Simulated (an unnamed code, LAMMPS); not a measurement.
## A ladder of settings on glassy 84SiO2-16BaO (mol %) (71 atoms)

Aim: see how far forces, energy, pressure and gap of glassy 84SiO2-16BaO (mol %) (71 atoms) move when the settings change, and what each change costs. A setting counts as converged where the r.m.s. difference of forces stays under 1 % of the r.m.s. force.

Main program and level: unnamed code; Kohn-Sham DFT, PBE, PAW (set soft_2), plane waves.

### Step 1. The starting structure

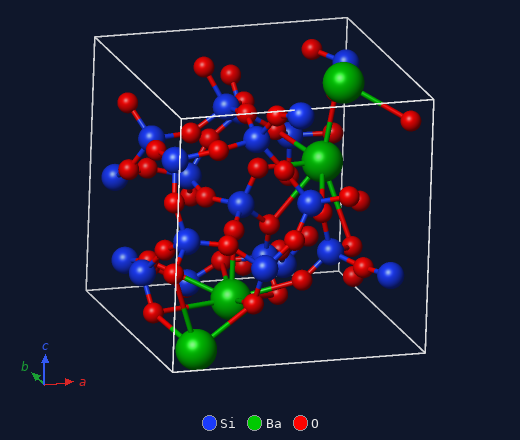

The cell as given, slightly off an axis (silicon blue, barium green, oxygen red). Bonds to atoms that aren't drawn are left out.

The cell holds 71 atoms: 21 Si, 4 Ba and 46 O. Its edges and angles: a = 9.980 Å, b = 9.980 Å, c = 9.980 Å, α = 90.0°, β = 90.0°, γ = 90.0°. 71 atoms (21 Si, 4 Ba, 46 O) placed at random at 2.83 g/cm³, melted at 4000 K for 10 ps at fixed volume with the Morse and Coulomb pair potential with partial charges (Pedone, Malavasi, Menziani, Cormack and Segre, J. Phys. Chem. B 110, 11780 (2006)). Quenched from 4000 K to 300 K at 200 K/ps and fixed volume, held 10 ps at zero pressure, then minimised at fixed cell.

Limits known from the start: The quench rate of 200 K/ps is orders of magnitude faster than experiment, which tends to freeze in extra defects. The network of bonds at the start is that of the classical potential that made the cell, and needn't be the one that DFT or experiment would give. Only the Γ point is sampled, in a cell whose shortest periodic width is 10 Å. The levels lack spin–orbit coupling, which is large for the heavy elements here.

### Step 2. Making the structure

A classical potential supplies the starting structure, since it reaches far longer times than DFT.

This step: classical MD, Morse and Coulomb pair potential with partial charges (Pedone, Malavasi, Menziani, Cormack and Segre, J. Phys. Chem. B 110, 11780 (2006)) (LAMMPS 22 Jul 2025 - Update 4).

Contents of in.lmp:

```
# melt-quench of Si21Ba4O46
units metal
atom_style charge
boundary p p p
region box block 0 10.3259 0 10.3259 0 10.3259
create_box 3 box
mass 1 28.0850   # Si
mass 2 137.3270   # Ba
mass 3 15.9990   # O
create_atoms 1 random 21 55042 NULL overlap 1.5 maxtry 2000
create_atoms 2 random 4 55049 NULL overlap 1.5 maxtry 2000
create_atoms 3 random 46 55056 NULL overlap 1.5 maxtry 2000
pair_style hybrid/overlay pedone 5.5 coul/long 8.0
pair_coeff * * coul/long
pair_coeff 1 3 pedone 0.340554 2.006700 2.100000 1   # Si-O
pair_coeff 2 3 pedone 0.065011 1.547596 3.393410 5   # Ba-O
pair_coeff 3 3 pedone 0.042395 1.379316 3.618701 22   # O-O
set type 1 charge 2.4
set type 2 charge 1.2
set type 3 charge -1.2
kspace_style pppm 1.0e-4
neigh_modify delay 0 every 1 check yes
thermo_style custom step time temp pe press density
thermo_modify norm yes
timestep 0.002
thermo 100
min_style cg
minimize 1e-4 1e-4 200 2000
reset_timestep 0
velocity all create 4000 55043 mom yes dist gaussian
fix lim all nve/limit 0.05
fix lan all langevin 4000 4000 0.2 55044 zero yes
thermo 500
run 1000 post no
# [... 10 lines left out ...]
thermo 1666
fix md all npt temp 300 300 0.2 iso 0 0 2
run 5000 post no
unfix md
thermo 100
min_style cg
minimize 0 1e-3 2000 20000
write_dump all custom glass.dump id type xs ys zs modify sort id
```

Command:

```bash
$ lmp -in in.lmp -log none -nocite
```

Numbers of over 12 decimals in the logs are rounded to 6 here.

Output:

```text
LAMMPS (22 Jul 2025 - Update 4)
Created orthogonal box = (0 0 0) to (10.3259 10.3259 10.3259)
Created 21 atoms
Created 4 atoms
Created 46 atoms
PPPM initialization ...
  G vector (1/distance) = 0.38735194
  grid = 12 12 12
  estimated relative force accuracy = 4.6600479e-05
   Step          Time           Temp          PotEng         Press         Density
         0   0              0             -4.1885754      392102.92      2.8279874
        87   0.174          0             -16.305186     -5258.5724      2.8279874
Minimization stats:
  Stopping criterion = energy tolerance
  Energy initial, next-to-last, final =
     -4.18857537714694  -16.3038420358639   -16.305185930761
  Force two-norm initial, final = 243.89741 1.9471216
  Iterations, force evaluations = 87 112
   Step          Time           Temp          PotEng         Press         Density
         0   0              4000          -16.305186      29853.626      2.8279874
       500   1              2056.4387     -16.099896      46761.511      2.8279874
      1000   2              1951.3552     -16.084406     -11957.008      2.8279874
   Step          Time           Temp          PotEng         Press         Density
[... 2 lines left out ...]
      2499   4.998          3271.9433     -15.814777     -5073.0195      2.8279874
      3332   6.664          4654.2133     -15.901192      37704.072      2.8279874
      4165   8.33           4136.2078     -15.822793     -34620.314      2.8279874
      4998   9.996          4371.8952     -15.780218     -6059.1527      2.8279874
      5831   11.662         4034.4856     -15.841441      27836.392      2.8279874
[... 1 line left out ...]
   Step          Time           Temp          PotEng         Press         Density
[... 12 lines left out ...]
   Step          Time           Temp          PotEng         Press         Density
[... 3 lines left out ...]
     19992   39.984         257.56737     -16.473854     -7069.9196      3.1330139
     20250   40.5           337.52626     -16.470858     -2574.3424      3.1322134
   Step          Time           Temp          PotEng         Press         Density
     20250   40.5           337.52626     -16.470865     -2580.1889      3.1322134
     20267   40.534         337.52626     -16.507672      1768.2173      3.1322134
Minimization stats:
  Stopping criterion = linesearch alpha is zero
  Energy initial, next-to-last, final =
     -16.4708651279729  -16.5076722820443  -16.5076722820443
  Force two-norm initial, final = 11.004493 0.4509011
  Iterations, force evaluations = 17 67
```

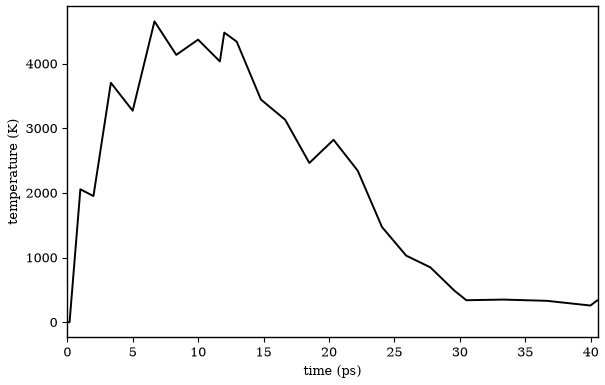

Temperature against time.

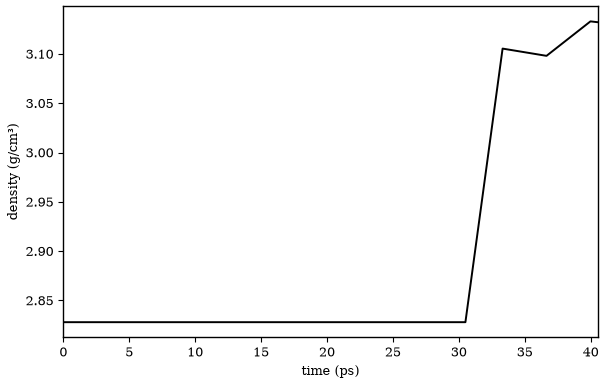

Density against time.

### Step 3. Plane-wave single point

This run is the reference for what follows, at a cutoff of 420 eV.

Contents of input.yaml:

```yaml
crystal:
  lattice:
    - [9.98014, 0.0, 0.0]
    - [0.0, 9.98014, 0.0]
    - [0.0, 0.0, 9.98014]
  atoms:
    - { symbol: Si, position: [0.76808, 0.94446, 0.57117] }
    - { symbol: Si, position: [0.09442, 0.58974, 0.72346] }
    - { symbol: Si, position: [0.32904, 0.82882, 0.48212] }
    - { symbol: Si, position: [0.5966, 0.20099, 0.55639] }
    - { symbol: Si, position: [0.86522, 0.03595, 0.30422] }
    - { symbol: Si, position: [0.88903, 0.68418, 0.93162] }
    - { symbol: Si, position: [0.38367, 0.09126, 0.35058] }
    - { symbol: Si, position: [0.53229, 0.83193, 0.72195] }
    - { symbol: Si, position: [0.741, 0.89268, 0.08042] }
    - { symbol: Si, position: [0.3988, 0.27298, 0.79978] }
    - { symbol: Si, position: [0.07602, 0.2673, 0.74442] }
    - { symbol: Si, position: [0.02748, 0.7975, 0.50969] }
    - { symbol: Si, position: [0.48198, 0.01967, 0.9688] }
    - { symbol: Si, position: [0.31815, 0.76925, 0.08057] }
    - { symbol: Si, position: [0.38526, 0.58679, 0.82765] }
    - { symbol: Si, position: [0.44119, 0.54198, 0.45299] }
    - { symbol: Si, position: [0.04426, 0.70037, 0.21269] }
    - { symbol: Si, position: [0.58312, 0.65446, 0.19945] }
    - { symbol: Si, position: [0.10164, 0.17767, 0.45037] }
    - { symbol: Si, position: [0.72462, 0.32217, 0.31631] }
    - { symbol: Si, position: [0.01112, 0.40861, 0.25906] }
    - { symbol: Ba, position: [0.7573, 0.33279, 0.97711] }
    - { symbol: Ba, position: [0.76272, 0.55594, 0.5939] }
    - { symbol: Ba, position: [0.36102, 0.39117, 0.13374] }
    - { symbol: Ba, position: [0.1183, 0.07773, 0.05557] }
    - { symbol: O, position: [0.17211, 0.78244, 0.15233] }
    - { symbol: O, position: [0.3753, 0.92771, 0.36708] }
    - { symbol: O, position: [0.06451, 0.3145, 0.37553] }
    - { symbol: O, position: [0.49481, 0.70028, 0.80347] }
    - { symbol: O, position: [0.8632, 0.96964, 0.15788] }
    - { symbol: O, position: [0.68448, 0.7792, 0.17831] }
    - { symbol: O, position: [0.81295, 0.56984, 0.86138] }
    - { symbol: O, position: [0.94383, 0.67686, 0.08777] }
    - { symbol: O, position: [0.77287, 0.95702, 0.40815] }
    - { symbol: O, position: [0.25221, 0.13806, 0.43652] }
    - { symbol: O, position: [0.70899, 0.08956, 0.60998] }
    - { symbol: O, position: [0.08458, 0.55167, 0.25555] }
    - { symbol: O, position: [0.25311, 0.60058, 0.73103] }
    - { symbol: O, position: [0.05366, 0.1976, 0.60036] }
    - { symbol: O, position: [0.41842, 0.85806, 0.61209] }
    - { symbol: O, position: [0.80136, 0.82333, 0.94677] }
    - { symbol: O, position: [0.61843, 0.99575, 0.05336] }
    - { symbol: O, position: [0.49964, 0.53022, 0.59636] }
    - { symbol: O, position: [0.37284, 0.41803, 0.39663] }
    - { symbol: O, position: [0.61305, 0.31564, 0.21481] }
    - { symbol: O, position: [0.03476, 0.33625, 0.12337] }
    - { symbol: O, position: [0.68376, 0.31538, 0.47693] }
    - { symbol: O, position: [0.50128, 0.24154, 0.67939] }
    - { symbol: O, position: [0.34685, 0.67509, 0.44646] }
    - { symbol: O, position: [0.80791, 0.18264, 0.29266] }
    - { symbol: O, position: [0.99281, 0.7694, 0.35115] }
    - { symbol: O, position: [0.84781, 0.43123, 0.29254] }
    - { symbol: O, position: [0.43377, 0.71917, 0.17501] }
    - { symbol: O, position: [0.98389, 0.20355, 0.85057] }
    - { symbol: O, position: [0.05776, 0.4317, 0.73248] }
    - { symbol: O, position: [0.4397, 0.16954, 0.92344] }
    - { symbol: O, position: [0.36225, 0.91185, 0.01229] }
    - { symbol: O, position: [0.41059, 0.4277, 0.8512] }
    - { symbol: O, position: [0.02935, 0.65218, 0.58683] }
    - { symbol: O, position: [0.01253, 0.06235, 0.36682] }
    - { symbol: O, position: [0.31246, 0.64709, 0.9715] }
    - { symbol: O, position: [0.52826, 0.95312, 0.82494] }
    - { symbol: O, position: [0.35662, 0.12705, 0.20177] }
    - { symbol: O, position: [0.51274, 0.13155, 0.43896] }
    - { symbol: O, position: [0.91769, 0.88555, 0.58824] }
    - { symbol: O, position: [0.02777, 0.68371, 0.84041] }
    - { symbol: O, position: [0.67104, 0.83349, 0.63654] }
    - { symbol: O, position: [0.1738, 0.85283, 0.51686] }
    - { symbol: O, position: [0.57355, 0.58924, 0.34871] }
    - { symbol: O, position: [0.6044, 0.55824, 0.08109] }
    - { symbol: O, position: [0.23996, 0.24816, 0.77655] }
kpoints:
  mp_grid: { grid: [1, 1, 1] }
hamiltonian:
  xc: pbe
scf:
  occupations: { method: fixed }
output:
  forces: true
  stress: true
  populations: true
  dos:
    method: { smearing: { sigma: 0.08 } }
    de: 0.1
    projected: { site_lists: { Ba: [Ba], O: [O], Si: [Si] } }
  eigenvalues: true
  write_density: true
  write_potential: true
  volumetric_format: npy
  elf: true
```

Command:

```bash
$ dft run input.yaml --threads 4 --pin off --max-ram 8192MiB --backend cpu --events-out ev --progress --plain --runs-dir out
```

Output:

```text
Engine: dft, x86_64-unknown-linux-gnu
Pseudopotentials: kind: paw
Pseudopotential: Si, paw, valence charge 4, recommended cutoff 420 eV (normal), Si.paw
Pseudopotential: Ba, paw, valence charge 10, recommended cutoff 420 eV (normal), Ba.paw
Pseudopotential: O, paw, valence charge 6, recommended cutoff 420 eV (normal), O.paw
[... 5 lines on functional and potentials left out ...]
Crystal: 71 atoms, lattice volume = 994.054 Å³
Basis set: ecut = 420 eV, 19549 PW (Γ), exchange–correlation on 144×144×144 points (8 copies of the dense FFT grid, shifted against one another)
Bands: 271, of which v1, the nominal top of the filled ones, is band 200 counted from 1 (199 counted from 0)
Symmetry: 1 space group operations
Space group: P1 (ITA 1), of the structure as read, at distance tolerance 1.0e-4 Å
k-points: 1
[... 7 lines on functional and potentials left out ...]
Initial density: superposition of atomic densities (neutral atoms: chi_scale 0, normalization atom), corrected by the library's trained network
Initial wavefunctions: pseudopotential atomic-orbital guess
Functional: x = pbe(κ = 0.804, μ = 0.219515), c = pbe(β = 0.066725)
SCF iter   1: F=—  HF=-63327.848055 eV  |F-HF|=—  |Δ(HF+E_count)|=         —  Δρ=2.71e-3  dr2=1.28e-1  ethr=1.77e-3  ⟨swp⟩=5.0  Hψ=1082  notcnv=0  defer=69
preconditioner: auto → Resta (q_TF=auto, 2.344 Å⁻¹)  ε∞=3.3  [insulator: Δε(μ)=2.880 eV  Ē_g=15.497 eV  n_scr=202 (ndim 8)  ℏωp=23.3 eV  f_vac=0.124  ε∞_Penn≈3.3]
SCF iter   2: F=—  HF=-63327.831080 eV  |F-HF|=—  |Δ(HF+E_count)|=   1.70e-2  Δρ=1.43e-3  dr2=2.82e-2  ethr=3.21e-5  ⟨swp⟩=2.0  Hψ=467  notcnv=0  defer=69
SCF iter   3: F=—  HF=-63327.828125 eV  |F-HF|=—  |Δ(HF+E_count)|=   2.96e-3  Δρ=5.92e-4  dr2=7.78e-3  ethr=7.06e-6  ⟨swp⟩=3.0  Hψ=360  notcnv=0  defer=69
SCF iter   4: F=—  HF=-63327.826837 eV  |F-HF|=—  |Δ(HF+E_count)|=   1.29e-3  Δρ=2.43e-4  dr2=6.50e-4  ethr=1.94e-6  ⟨swp⟩=3.0  Hψ=360  notcnv=0  defer=69
SCF iter   5: F=—  HF=-63327.826878 eV  |F-HF|=—  |Δ(HF+E_count)|=   4.12e-5  Δρ=1.50e-4  dr2=1.81e-4  ethr=1.63e-7  ⟨swp⟩=2.0  Hψ=369  notcnv=0  defer=69
SCF iter   6: F=—  HF=-63327.826860 eV  |F-HF|=—  |Δ(HF+E_count)|=   1.86e-5  Δρ=2.97e-5  dr2=7.97e-6  ethr=4.54e-8  ⟨swp⟩=2.0  Hψ=367  notcnv=0  defer=69
SCF iter   7: F=—  HF=-63327.827703 eV  |F-HF|=—  |Δ(HF+E_count)|=   8.43e-4  Δρ=1.58e-5  dr2=1.97e-6  ethr=1.99e-9  ⟨swp⟩=2.0  Hψ=469  notcnv=0  defer=68
SCF iter   8: F=—  HF=-63327.827703 eV  |F-HF|=—  |Δ(HF+E_count)|=   4.43e-7  Δρ=5.68e-6  dr2=2.81e-7  ethr=4.93e-10  ⟨swp⟩=2.0  Hψ=399  notcnv=0  defer=68
SCF iter   9: F=-63327.827703 eV  HF=-63327.827703 eV  |F-HF|=1.15e-8  |Δ(HF+E_count)|=   1.38e-7  Δρ=1.91e-6  dr2=3.67e-8  ethr=2.50e-11  ⟨swp⟩=26.0  Hψ=3011  notcnv=0
SCF 1 converged in 9 iterations: F = -63327.827703 eV  dr2 = 3.67e-8
  greatest PAW one-centre occupation: 0.955 electrons in one spin orbital (limit 2), on the Ba atom at site 23 (counted from 0), in its partial waves of l = 0
SCF converged after 9 iterations
Free energy (F): -63327.827703 eV
Harris-Foulkes:  -63327.827703 eV  (|F-HF|=1.15e-8)
Internal energy: -63327.827703 eV  (E = F + TS)
E sigma→0 (E₀):  -63327.827703 eV
Fermi energy:    5.404592 eV
--- Per-component energies (eV) ---
  E_band       = -1522.180816
  E_kinetic    = 9851.601859
  E_local      = -25496.960388  (includes V_loc(G=0)·N_el)
  E_nonlocal   = 2950.580695
  E_hartree    = 9491.861344
  E_xc         = -5270.485671
  E_vxc        = -5915.502037  (∫ρ·V_xc dr)
  E_paw        = -38993.090062  (= ΣΔE_a)
  E_vpaw       = -1895.734294  (= ΣTr[D̂ρ^β])
  E_aug_tail   = 0.118249  (compensation charges beyond the density's cutoff)
  E_ewald      = -15861.453729
  E_smearing   = -0.000000  (= −TS)
  E_closure    = 0.000000  (closes the sum)
  Σ components = -63327.827703   (vs F -63327.827703, Δ=0.00e0)
--- Forces (eV/Å), atoms counted from 1 ---
  atom   1  Si    -0.23527954     0.85110627    -1.88248361
  atom   2  Si    -0.16331822     0.12863018     1.06608676
  atom   3  Si     0.83706121    -1.13703856     0.13752016
  atom   4  Si     0.32406548    -1.13539892    -1.66663211
  atom   5  Si    -0.52029650     1.48086519     2.09391040
  atom   6  Si     1.42038822     0.51828593     0.85225186
  atom   7  Si    -0.83943873    -0.93292552     1.49083851
  atom   8  Si    -1.67707323     0.56684272    -0.72568531
  atom   9  Si    -0.88046355    -1.79641054     0.35368753
  atom  10  Si    -1.23527467    -0.11159062    -0.96915859
  atom  11  Si     1.42417638     1.22378219    -0.85172072
  atom  12  Si     0.32514586    -0.94279977    -0.64817254
  atom  13  Si     0.28777645    -2.83722901    -0.83483348
  atom  14  Si     1.27874615    -1.31309152    -0.49174914
[...]
atom  70  O      0.32469894    -2.55550568    -1.99038705
  atom  71  O      0.50777578    -0.47556399     0.28401131
  max |Σ_I F_I| component: 8.53e-5 eV/Å
--- Stress (GPa, compression-positive) ---
        4.481607       0.924877       1.573600
        0.924876       5.833603       0.002456
        1.573601       0.002457       5.702705
  P = ⅓ Tr σ = 5.3393 GPa (53.393 kbar)
--- Band table (eV) ---
  k-point 0: bands = ["-22.2356", "-21.7142", "-21.6206", "-20.7192", [... 255 levels ...], "13.4055", "13.4257", "13.4342", "13.4906", "13.4993", "13.5271", "13.5648", "13.6260", "13.6451", "13.6593", "13.7148", "13.7395"]
--- Löwdin populations: 71 sites ---
  site symbol       q [e]
     0     Si      2.1998
     1     Si      2.2376
     2     Si      2.2126
[...]
70      O      6.8145
  spilling = 0.013799 (of n_electrons = 400.000000)
```

Run time: 16 s. Hardware: 4 threads of Intel Xeon Platinum 8488C (Sapphire Rapids), shared host; peak memory 1.3 GiB.

Numbers from this run:

```yaml
free_energy: -63327.8277 eV
free_energy_per_atom: -891.9412 eV/atom
scf_cycles: 9
pressure: 5.339 GPa
r_m_s_force_component: 1.053 eV/Å
longest_force: 3.813 eV/Å
fermi_energy: 5.405 eV
spacing_of_highest_filled_and_lowest_empty_level: 2.605 eV
spilling_of_the_projection: 0.0138
```

The r.m.s. force component of 1.1 eV/Å and the pressure of 5.3 GPa set the scale for the differences below.

[end of part 1 of 3]

[Logs are printed without paths, hosts, clocks, repeated set-up lines and the standing remarks that a program may print on its own settings, such as how far it seeks lower states.]

[Hosts, paths, dates, database ids (printed as entryN), source tags and the programs' standing remarks are cut or masked in the printed files.]
